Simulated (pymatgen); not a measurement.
# Rb₂SbBr₆ in two crystal structures

Rb₂SbBr₆ is shown here in two structures: tetragonal I4₁/a with a = 10.983 Å and c = 22.247 Å, and cubic Fm3̄m with a = 10.759 Å; both cells were computed by DFT. Both are simulations from the crystal structure: Cu Kα radiation (1.5418 Å), from 0° to 30°, kinematic theory, B factors of 0.5 to 0.6 Å². Lines under 2 % of the strongest are left out.

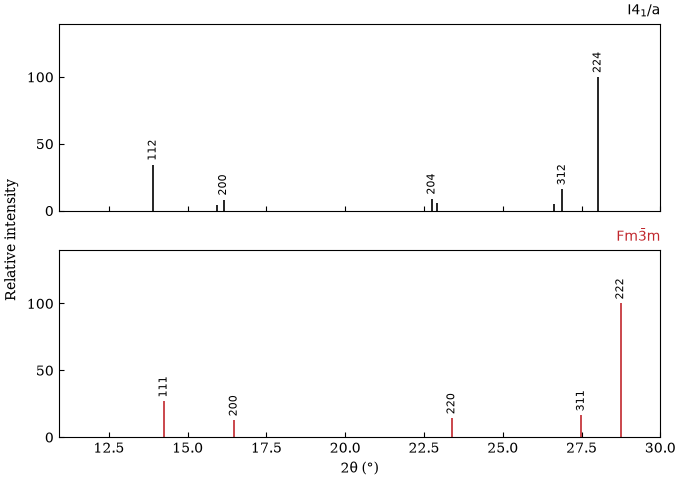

A line at 28.74° (100 %) points to Fm3̄m: I4₁/a has none within 0.6° of it. The I4₁/a form takes 37.3 Å³ an atom, the Fm3̄m form 34.6 Å³. The simulation doesn't tell which of the two is stable.

Measured cost of the runs behind these results (pymatgen, X-ray powder pattern, Rb2SbBr6): 2 runs, 1.4 to 1.9 s each, on 1 thread of Arm Neoverse V1, shared host.
